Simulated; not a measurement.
# LaZnGa (P6_3/mmc): melt, quench and glass, part 4 of 4

Aim: pack the atoms of LaZnGa (P6_3/mmc) at random at 1.15 times the crystal's volume, melt them at 2400 K, quench, and relax to a glass.

DFT PBEsol, scalar-relativistic, plane waves, PAW. Earlier steps stand in the parts before.

## 13. Relaxing the quenched cell, volume free

input.yaml

```yaml
crystal:
  lattice:
    - [8.8661392047, 0.0, 0.0]
    - [0.0, 8.8661392047, 0.0]
    - [0.0, 0.0, 8.8661392047]
  atoms:
    - { symbol: Ga, position: [0.4260118504, 0.3662354695, 0.0363733359] }
    - { symbol: Ga, position: [0.6946959726, 0.752757184, 0.2108365874] }
    - { symbol: Ga, position: [0.0262832297, 0.8165244726, 0.1765603388] }
    - { symbol: Ga, position: [0.1259975619, 0.4858878084, 0.4893398933] }
    - { symbol: Ga, position: [0.6654248057, 0.3926499563, 0.8640624411] }
    - { symbol: Ga, position: [0.5283727772, 0.2771420443, 0.3457715817] }
    - { symbol: Ga, position: [0.66552829, 0.7586792713, 0.5156630618] }
    - { symbol: Ga, position: [0.8886953617, 0.3824975272, 0.6605088894] }
    - { symbol: Ga, position: [0.9736931447, 0.1317379836, 0.1182453431] }
    - { symbol: La, position: [0.2813047532, 0.0470963725, 0.4785358541] }
    - { symbol: La, position: [0.3864503732, 0.6793151277, 0.3012111416] }
    - { symbol: La, position: [0.6170986151, 0.1339446936, 0.6468953538] }
    - { symbol: La, position: [0.8321692728, 0.062156028, 0.4137240457] }
    - { symbol: La, position: [0.1306088393, 0.1374937123, 0.7923225168] }
    - { symbol: La, position: [0.1795334033, 0.5494707311, 0.8229990459] }
    - { symbol: La, position: [0.8341931587, 0.4455748234, 0.2889246969] }
    - { symbol: La, position: [0.6222015318, 0.7201598631, 0.8568401139] }
    - { symbol: La, position: [0.5759106901, 0.0614709975, 0.0756674578] }
    - { symbol: Zn, position: [0.863707554, 0.9449806468, 0.9313998902] }
    - { symbol: Zn, position: [0.8630164825, 0.5656014981, 0.9752560701] }
    - { symbol: Zn, position: [0.0417656463, 0.7451701775, 0.4666676928] }
    - { symbol: Zn, position: [0.8984919349, 0.8470425339, 0.685215943] }
    - { symbol: Zn, position: [0.6293442175, 0.4843858383, 0.5849974602] }
    - { symbol: Zn, position: [0.2480523221, 0.8718673217, 0.9809025137] }
    - { symbol: Zn, position: [0.1859085206, 0.346246036, 0.2263758089] }
    - { symbol: Zn, position: [0.3642586368, 0.3704374636, 0.5673998984] }
    - { symbol: Zn, position: [0.2658666338, 0.1024786032, 0.1242954205] }
basis:
  ecutwfc: 420
kpoints:
  mp_grid: { grid: [1, 1, 1] }
hamiltonian:
  xc: pbesol
scf:
  occupations: { method: gaussian, width: 0.05 }
output:
  forces: true
  stress: true
  eigenvalues: true
relax:
  adjacent_minimum: "off"
  f_tol: 0.05
  max_steps: 45
  cell: { stress_tol: 0.3, fix: [shape] }
```

Launch:

```
$ dft run input.yaml --threads 8 --pin off --max-ram 14336MiB --backend cpu --events-out ev --progress --plain --runs-dir out
```

The log of the run:

```text
Warning: RAYON_NUM_THREADS=8 ignored (pool sized by the plan → 8); use --threads N
Engine: dft, aarch64-unknown-linux-gnu
Pseudopotentials: kind: paw
Pseudopotential: Ga, paw, valence charge 13, recommended cutoff 420 eV (normal), Ga.paw
Pseudopotential: La, paw, valence charge 11, recommended cutoff 420 eV (normal), La.paw
Pseudopotential: Zn, paw, valence charge 12, recommended cutoff 420 eV (normal), Zn.paw
Functional definition: PBEsol
  exchange = pbesol_x
  correlation = pbesol_c
Crystal: 27 atoms, lattice volume = 696.953 Å³
Basis set: ecut = 420 eV, 13613 PW (Γ), exchange–correlation on 120×120×120 points (8 copies of the dense FFT grid, shifted against one another)
Bands: 195, of which v1, the nominal top of the filled ones, is band 162 counted from 1 (161 counted from 0)
Symmetry: 1 space group operations
Space group: P1 (ITA 1), of the structure as read, at distance tolerance 8.9e-5 Å
k-points: 1
Non-local potential: Ga, projectors of the file, l = 0: 2, l = 1: 2, l = 2: 3, l = 3: 1
Non-local potential: La, projectors of the file, l = 0: 3, l = 1: 2, l = 2: 2, l = 3: 3
Non-local potential: Zn, projectors of the file, l = 0: 2, l = 1: 2, l = 2: 3, l = 3: 1
PAW form: soft (Blöchl's): semilocal exchange-correlation on the pseudo side does not see the compensation charge
PAW frozen core: Ga, regenerated for the run's functional, and the local potential with it (the file was generated under x = pbe(κ = 0.804, μ = 0.2195149727645171), c = pbe(β = 0.06672455060314922))
PAW frozen core: La, regenerated for the run's functional, and the local potential with it (the file was generated under x = pbe(κ = 0.804, μ = 0.2195149727645171), c = pbe(β = 0.06672455060314922))
PAW frozen core: Zn, regenerated for the run's functional, and the local potential with it (the file was generated under x = pbe(κ = 0.804, μ = 0.2195149727645171), c = pbe(β = 0.06672455060314922))
PAW one-centre angular grid: Ga, 590 points (default); XC on 64 Gauss nodes
PAW one-centre angular grid: La, 590 points (default); XC on 64 Gauss nodes
PAW one-centre angular grid: Zn, 590 points (default); XC on 64 Gauss nodes
Initial density: superposition of atomic densities (neutral atoms: chi_scale 0, normalization atom), corrected by the library's trained network
Initial wavefunctions: pseudopotential atomic-orbital guess
Functional: x = pbesol(κ = 0.804, μ = 0.12345679012345678), c = pbesol(β = 0.046)
SCF iter   1: F=—  HF=-118672.055829 eV  |F-HF|=—  |Δ(HF+E_count)|=         —  Δρ=8.27e-3  dr2=1.43e0  ethr=1.77e-3  ⟨swp⟩=12.0  Hψ=1069  notcnv=0
preconditioner: auto → Resta (q_TF=auto, 2.401 Å⁻¹)  ε∞=6.0  [insulator: Δε(μ)=0.117 eV  Ē_g=11.049 eV  σ=0.050 eV  W_gap=0.90  n_scr=170 (ndim 8)  ℏωp=24.6 eV  f_vac=0.002  D(μ)=11.46/eV (n_scr^D=56)  ε∞_Penn≈6.0]
SCF iter   2: F=—  HF=-118671.872361 eV  |F-HF|=—  |Δ(HF+E_count)|=   1.83e-1  Δρ=4.49e-3  dr2=3.19e-1  ethr=4.42e-4  ⟨swp⟩=3.0  Hψ=276  notcnv=0  defer=21
SCF iter   3: F=—  HF=-118671.834920 eV  |F-HF|=—  |Δ(HF+E_count)|=   3.74e-2  Δρ=2.83e-3  dr2=1.38e-1  ethr=9.85e-5  ⟨swp⟩=3.0  Hψ=274  notcnv=0  defer=21
SCF iter   4: F=—  HF=-118671.817674 eV  |F-HF|=—  |Δ(HF+E_count)|=   1.72e-2  Δρ=9.36e-4  dr2=1.84e-2  ethr=4.25e-5  ⟨swp⟩=2.0  Hψ=266  notcnv=0  defer=21
SCF iter   5: F=—  HF=-118671.816429 eV  |F-HF|=—  |Δ(HF+E_count)|=   1.25e-3  Δρ=4.70e-4  dr2=5.82e-3  ethr=5.67e-6  ⟨swp⟩=2.0  Hψ=346  notcnv=0  defer=21
SCF iter   6: F=—  HF=-118671.815954 eV  |F-HF|=—  |Δ(HF+E_count)|=   4.75e-4  Δρ=1.81e-4  dr2=4.55e-4  ethr=1.80e-6  ⟨swp⟩=2.0  Hψ=387  notcnv=0  defer=21
SCF iter   7: F=—  HF=-118671.815970 eV  |F-HF|=—  |Δ(HF+E_count)|=   1.65e-5  Δρ=8.68e-5  dr2=1.41e-4  ethr=1.41e-7  ⟨swp⟩=2.0  Hψ=254  notcnv=0  defer=21
SCF iter   8: F=—  HF=-118671.815958 eV  |F-HF|=—  |Δ(HF+E_count)|=   1.22e-5  Δρ=3.55e-5  dr2=1.28e-5  ethr=4.35e-8  ⟨swp⟩=2.0  Hψ=301  notcnv=0  defer=21
SCF iter   9: F=—  HF=-118671.815932 eV  |F-HF|=—  |Δ(HF+E_count)|=   2.61e-5  Δρ=1.69e-5  dr2=3.85e-6  ethr=3.94e-9  ⟨swp⟩=2.0  Hψ=255  notcnv=0  defer=21
SCF iter  10: F=—  HF=-118671.815932 eV  |F-HF|=—  |Δ(HF+E_count)|=   3.47e-7  Δρ=7.29e-6  dr2=4.76e-7  ethr=1.19e-9  ⟨swp⟩=2.0  Hψ=296  notcnv=0  defer=21
SCF iter  11: F=—  HF=-118671.815932 eV  |F-HF|=—  |Δ(HF+E_count)|=  8.00e-10  Δρ=3.15e-6  dr2=1.30e-7  ethr=3.09e-11  ⟨swp⟩=19.0  Hψ=1048  notcnv=0
SCF iter  12: F=-118671.815932 eV  HF=-118671.815932 eV  |F-HF|=1.76e-8  |Δ(HF+E_count)|=   3.97e-9  Δρ=1.74e-6  dr2=3.49e-8  ethr=3.09e-11  ⟨swp⟩=4.0  Hψ=646  notcnv=0
SCF 1 converged in 12 iterations: F = -118671.815932 eV  dr2 = 3.49e-8
relax step   1: F+E_penalty+E_count = -118671.81593165 eV  Δ(F+E_penalty+E_count) = +0.000e0 eV  max|allowed force component| = 1.075e0 eV/Å  Δτ_max = 0.0000 Å  P = -3.137 GPa  Ω = 696.953 Å³  fix = [alpha, beta, gamma, b/a, c/a]  reactions: b/a +0.235, c/a -0.277 GPa; alpha -0.157, beta +0.839, gamma +0.705 GPa/rad  (12 SCF iters, dr2 threshold 1.00e-7 eV, accepted)
[... from here on, the SCF cycles and remarks between the steps are left out, and one step in 5 is shown ...]
relax step   2: F+E_penalty+E_count = -118673.44362843 eV  Δ(F+E_penalty+E_count) = -1.628e0 eV  max|allowed force component| = 5.063e-1 eV/Å  Δτ_max = 0.1948 Å  P = -0.875 GPa  Ω = 651.631 Å³  energy of the carried Pulay correction = +7.622e-3 eV  fix = [alpha, beta, gamma, b/a, c/a]  reactions: b/a +0.533, c/a -0.222 GPa; alpha -0.308, beta +1.409, gamma +0.554 GPa/rad  (9 SCF iters, dr2 threshold 2.70e-6 eV, accepted)
relax step   5: F+E_penalty+E_count = -118675.08028061 eV  Δ(F+E_penalty+E_count) = -4.666e-1 eV  max|allowed force component| = 5.090e-1 eV/Å  Δτ_max = 0.1958 Å  P = +0.234 GPa  Ω = 627.884 Å³  energy of the carried Pulay correction = +1.182e-2 eV  fix = [alpha, beta, gamma, b/a, c/a]  reactions: b/a +1.826, c/a -0.504 GPa; alpha -0.673, beta +0.334, gamma +0.889 GPa/rad  (9 SCF iters, dr2 threshold 2.70e-6 eV, accepted)
relax step  10: F+E_penalty+E_count = -118676.43855712 eV  Δ(F+E_penalty+E_count) = -1.942e-1 eV  max|allowed force component| = 3.047e-1 eV/Å  Δτ_max = 0.1975 Å  P = +0.079 GPa  Ω = 622.270 Å³  energy of the carried Pulay correction = +1.284e-2 eV  fix = [alpha, beta, gamma, b/a, c/a]  reactions: b/a +1.723, c/a -0.267 GPa; alpha -0.253, beta -1.590, gamma +0.495 GPa/rad  (8 SCF iters, dr2 threshold 2.70e-6 eV, accepted)
relax step  15: F+E_penalty+E_count = -118677.24339660 eV  Δ(F+E_penalty+E_count) = -1.764e-1 eV  max|allowed force component| = 1.936e-1 eV/Å  Δτ_max = 0.1952 Å  P = +0.037 GPa  Ω = 616.283 Å³  energy of the carried Pulay correction = +1.393e-2 eV  fix = [alpha, beta, gamma, b/a, c/a]  reactions: b/a +1.282, c/a -0.128 GPa; alpha -0.156, beta -1.355, gamma +0.405 GPa/rad  (9 SCF iters, dr2 threshold 1.66e-6 eV, accepted)
relax step  20: F+E_penalty+E_count = -118678.25763895 eV  Δ(F+E_penalty+E_count) = -1.555e-1 eV  max|allowed force component| = 2.150e-1 eV/Å  Δτ_max = 0.1940 Å  P = +0.206 GPa  Ω = 609.539 Å³  energy of the carried Pulay correction = +1.518e-2 eV  fix = [alpha, beta, gamma, b/a, c/a]  reactions: b/a +0.669, c/a -0.038 GPa; alpha -0.625, beta -0.746, gamma +0.959 GPa/rad  (8 SCF iters, dr2 threshold 2.70e-6 eV, accepted)
relax step  25: F+E_penalty+E_count = -118678.76701221 eV  Δ(F+E_penalty+E_count) = -1.733e-1 eV  max|allowed force component| = 2.625e-1 eV/Å  Δτ_max = 0.1926 Å  P = -0.015 GPa  Ω = 609.510 Å³  energy of the carried Pulay correction = +1.518e-2 eV  fix = [alpha, beta, gamma, b/a, c/a]  reactions: b/a +1.308, c/a -0.544 GPa; alpha +0.053, beta -0.604, gamma +0.682 GPa/rad  (9 SCF iters, dr2 threshold 2.70e-6 eV, accepted)
relax step  30: F+E_penalty+E_count = -118679.34690238 eV  Δ(F+E_penalty+E_count) = -8.343e-2 eV  max|allowed force component| = 1.875e-1 eV/Å  Δτ_max = 0.1085 Å  P = +0.084 GPa  Ω = 605.144 Å³  energy of the carried Pulay correction = +1.599e-2 eV  fix = [alpha, beta, gamma, b/a, c/a]  reactions: b/a +1.988, c/a -0.525 GPa; alpha -0.052, beta -1.031, gamma +0.210 GPa/rad  (7 SCF iters, dr2 threshold 2.70e-6 eV, accepted)
relax step  35: F+E_penalty+E_count = -118679.95417486 eV  Δ(F+E_penalty+E_count) = -7.161e-2 eV  max|allowed force component| = 1.610e-1 eV/Å  Δτ_max = 0.1051 Å  P = +0.040 GPa  Ω = 620.779 Å³  energy of the carried Pulay correction = +1.311e-2 eV  fix = [alpha, beta, gamma, b/a, c/a]  reactions: b/a +1.879, c/a -0.639 GPa; alpha -0.122, beta -1.575, gamma +0.489 GPa/rad  (8 SCF iters, dr2 threshold 2.70e-6 eV, accepted)
relax step  40: F+E_penalty+E_count = -118680.23600636 eV  Δ(F+E_penalty+E_count) = -6.870e-2 eV  max|allowed force component| = 1.485e-1 eV/Å  Δτ_max = 0.1951 Å  P = -0.058 GPa  Ω = 617.428 Å³  energy of the carried Pulay correction = +1.372e-2 eV  fix = [alpha, beta, gamma, b/a, c/a]  reactions: b/a +0.849, c/a -0.549 GPa; alpha -0.264, beta -1.790, gamma +0.821 GPa/rad  (8 SCF iters, dr2 threshold 1.10e-6 eV, accepted)
relax step  45: F+E_penalty+E_count = -118680.61822419 eV  Δ(F+E_penalty+E_count) = -3.037e-2 eV  max|allowed force component| = 3.101e-1 eV/Å  Δτ_max = 0.2000 Å  P = +0.022 GPa  Ω = 612.283 Å³  energy of the carried Pulay correction = +1.467e-2 eV  fix = [alpha, beta, gamma, b/a, c/a]  reactions: b/a +0.308, c/a -0.123 GPa; alpha -0.017, beta -1.114, gamma +0.869 GPa/rad  (11 SCF iters, accepted)
Step failed. What follows is not a result of the run: it is the report of the last solve that finished, which converged after 11 SCF iterations.
Free energy (F): -118680.618224 eV
Harris-Foulkes:  -118680.618224 eV  (|F-HF|=7.28e-9)
Internal energy: -118680.618224 eV  (E = F + TS)
E sigma→0 (E₀):  -118680.618224 eV
Entropy (-TS):   -0.000000 eV (-0.000 meV/atom)
Fermi energy:    10.840430 eV
--- Per-component energies (eV) ---
  E_band       = -112.961786
  E_kinetic    = 3968.318448
  E_local      = -37691.659589  (includes V_loc(G=0)·N_el)
  E_nonlocal   = 10170.467297
  E_hartree    = 16756.239844
  E_xc         = -3106.269921
  E_vxc        = -2348.869123  (∫ρ·V_xc dr)
  E_paw        = -81545.816303  (= ΣΔE_a)
  E_vpaw       = -7723.692486  (= ΣTr[D̂ρ^β])
  E_aug_tail   = -0.003810  (compensation charges beyond the density's cutoff)
  E_ewald      = -27248.362769
  E_core_change = 16.468580  (= ΣΔE_core)
  E_smearing   = -0.000000  (= −TS)
  E_closure    = -0.000000  (closes the sum)
  Σ components = -118680.618224   (vs F -118680.618224, Δ=0.00e0)
--- Forces (eV/Å), atoms counted from 1 ---
  atom   1  Ga    -0.03090747     0.10373307    -0.01646832
  atom   2  Ga    -0.04845727     0.05564371     0.08661854
  atom   3  Ga     0.07423284    -0.06516971     0.01061740
  atom   4  Ga    -0.12081728    -0.14204785    -0.01765227
  atom   5  Ga     0.01164797    -0.00635181     0.04746452
  atom   6  Ga    -0.02036521     0.04717065     0.06308688
  atom   7  Ga     0.04261104    -0.08651677     0.01060933
  atom   8  Ga     0.01694532    -0.05611589     0.03107897
  atom   9  Ga     0.01334684     0.01743193     0.01467467
  atom  10  La     0.06149761    -0.02137394    -0.00052626
  atom  11  La    -0.12402497     0.04984399    -0.13390503
  atom  12  La    -0.01040229    -0.10311910    -0.11483146
  atom  13  La     0.02885645    -0.05953363    -0.08236364
  atom  14  La     0.08352190     0.09132849     0.04517260
  atom  15  La    -0.09179299     0.31012828     0.07587372
  atom  16  La    -0.11327670     0.01660449    -0.09353423
  atom  17  La     0.05005166     0.04034266     0.09285421
  atom  18  La     0.02920408    -0.07634285     0.06313563
  atom  19  Zn    -0.04338337     0.04399788     0.12117185
  atom  20  Zn     0.00382198    -0.06500199     0.00421962
  atom  21  Zn    -0.03394720    -0.00178111     0.02444361
  atom  22  Zn    -0.04297738     0.01808053     0.03594288
  atom  23  Zn    -0.07953089    -0.03331141     0.07282566
  atom  24  Zn     0.05956703    -0.07307366    -0.03132620
  atom  25  Zn     0.06446747    -0.03878047    -0.10095933
  atom  26  Zn     0.26888037     0.00124800    -0.15995078
  atom  27  Zn    -0.04877026     0.03296647    -0.04827619
  max |Σ_I F_I| component: 3.61e-6 eV/Å
--- Stress (GPa, compression-positive) ---
       -0.192052      -0.868664       1.113602
       -0.868664       0.300325       0.016524
        1.113602       0.016524      -0.130290
  P = ⅓ Tr σ = -0.0073 GPa (-0.073 kbar)
--- Band table (eV) ---
[... 1 line left out ...]
End of that report.
Error: variable-cell relaxation did not converge after 45 steps: max|allowed force component| = 3.10e-1 eV/Å (threshold 5.0e-2), largest principal stress residual = 2.22e-2 GPa on the free part of the cell (threshold 3.0e-1). Raise `relax.max_steps` over both its present limit and 45, loosen the thresholds, or start from a cell closer to the target (`relax.cell.p_target` or `relax.cell.sigma_target`). Where this run's directory can be resumed (`checkpoint.write`), a resume goes on for up to `relax.max_steps` more
```

Run time: 2.4 min. Hardware: 8 threads of Arm Neoverse V1, shared host; peak memory 0.88 GiB.

The steps of the relaxation, one in 2:

```csv
step,energy from step 1 (eV/cell),largest force component (eV/Å),pressure (GPa),volume (Å³)
1,0.0000,1.0746,-3.14,696.95
3,-2.2578,0.3654,0.66,629.74
5,-3.2643,0.5090,0.23,627.88
7,-3.9569,0.2417,-0.07,628.62
9,-4.4284,0.3006,0.03,623.91
11,-4.7892,0.2811,0.07,621.22
13,-5.0853,0.2033,-0.04,619.56
15,-5.4275,0.1936,0.04,616.28
17,-5.8659,0.2369,0.00,613.50
19,-6.2862,0.3361,0.17,609.90
21x,-6.3851,0.6047,0.04,611.11
23,-6.6520,0.1752,-0.01,610.94
25,-6.9511,0.2625,-0.02,609.51
27,-7.2829,0.4336,0.01,606.01
29,-7.4475,0.3176,0.01,604.89
31,-7.6733,0.2161,0.09,607.42
33,-7.9456,0.3686,-0.01,615.52
35,-8.1382,0.1610,0.04,620.78
37,-8.2315,0.3945,0.03,621.62
39,-8.3514,0.1326,-0.07,619.10
41,-8.5043,0.2094,-0.04,615.26
43,-8.7288,0.1452,0.05,610.78
45,-8.8023,0.3101,0.02,612.28
```

Step 1 is the start. 1 step was tried and not accepted (marked x). It did not converge within 45 steps.

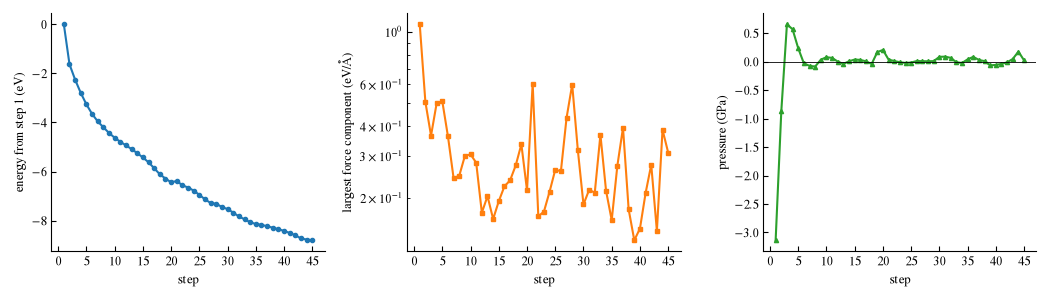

How energy and force, and the pressure, went from step to step.

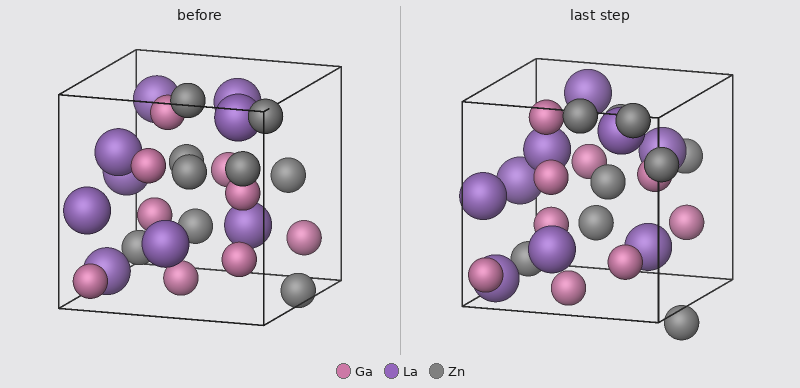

The structure before (left) and after (right), drawn at the same scale. Each atom of the cell is drawn once.

| input's cell | before | last step | change |
| --- | --- | --- | --- |
| a (Å) | 8.866 | 8.491 | -4.2 % |
| b (Å) | 8.866 | 8.491 | -4.2 % |
| c (Å) | 8.866 | 8.491 | -4.2 % |
| volume (Å³/atom) | 25.81 | 22.68 | -12.1 % |

The atom that moved most is Zn21, by 2.97 Å, apart from the change of the cell.

## 14. What came out

This closing draws on all 4 parts.

```
                                quantity                                     value
                          liquid: length                         240 steps of 3 fs
liquid: temperature, first and last step                           2311 and 2155 K
        liquid: temperature, second half          mean 2430 K, from 1625 to 3130 K
   liquid: potential energy, second half  +194 meV/atom from this run's first step
                          quench: length                         240 steps of 3 fs
quench: temperature, first and last step                            2311 and 377 K
        quench: temperature, second half            mean 951 K, from 377 to 1780 K
   quench: potential energy, second half  -156 meV/atom from this run's first step
```

**Reading.** Liquid: Against a set 2400 K the second half averages 2430 K with a spread of 324 K (in equilibrium 27 atoms would scatter by about 377 K, over a far longer run). Over the second half Zn atoms stand 0.9 Å (root mean square) from where they began, and the farthest move is 1.6 Å. No element travels much more than 1 Å, so the liquid hasn't yet diffused. Quench: The set-point goes from 2400 to 300 K in 720 fs, and the last tenth of the run averages 460 K. Such a rate, of order 10^15 K/s, is far beyond any furnace or quench, and the atoms lag the set-point. Over the second half Zn atoms stand 0.8 Å (root mean square) from where they began, and the farthest move is 1.6 Å. The final relaxation didn't converge, so no glass was obtained. The runs last under a picosecond at the zone centre alone, so the structures keep a memory of the random packing. Spin–orbit coupling is left out.
